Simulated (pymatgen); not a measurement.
# BaAu₂ seen with X-rays and with neutrons

BaAu₂ (space group P6/mmm, No. 191), a = 4.804 Å and c = 4.119 Å. The two patterns below are simulations from the same structure, for X-rays of 1.0386 Å and neutrons of 2.41 Å (without magnetic scattering). The axis d doesn’t depend on the wavelength, so lines of the same planes stand at the same place.

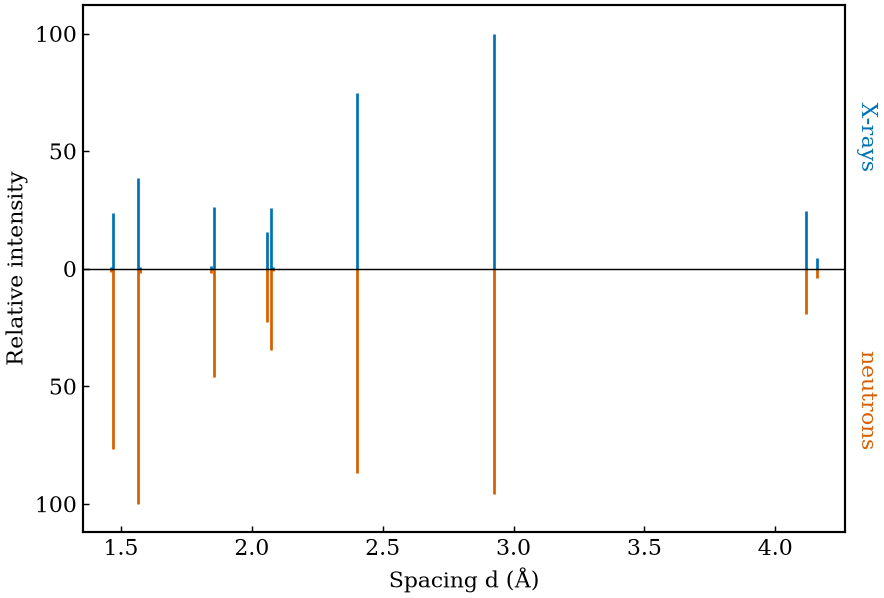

In the range that both cover, (101) (d = 2.927 Å) is the strongest line with X-rays and (112) (d = 1.563 Å) with neutrons. (112) goes from 39 % with X-rays to 100 % with neutrons. X-rays scatter from electrons, so Au with 79 of them outweighs Ba with 56, and the atoms' scattering falls off towards small d. Neutrons scatter from nuclei, without such a fall-off, and with scattering lengths that have nothing to do with the number of electrons: 7.6 fm for Au and 5.1 fm for Ba. The X-ray pattern was computed with B factors of 0.9 to 1.2 Å², the neutron pattern with the atoms at rest. Both patterns are scaled to their strongest line in the range shown; lines under about 1 % are missing.

Measured cost of the runs behind these results (pymatgen, BaAu2), all on 1 thread of Arm Neoverse N1, shared host:

| run | wall time |
| --- | --- |
| X-ray powder pattern | 2 s |
| neutron powder pattern | 1.9 s |
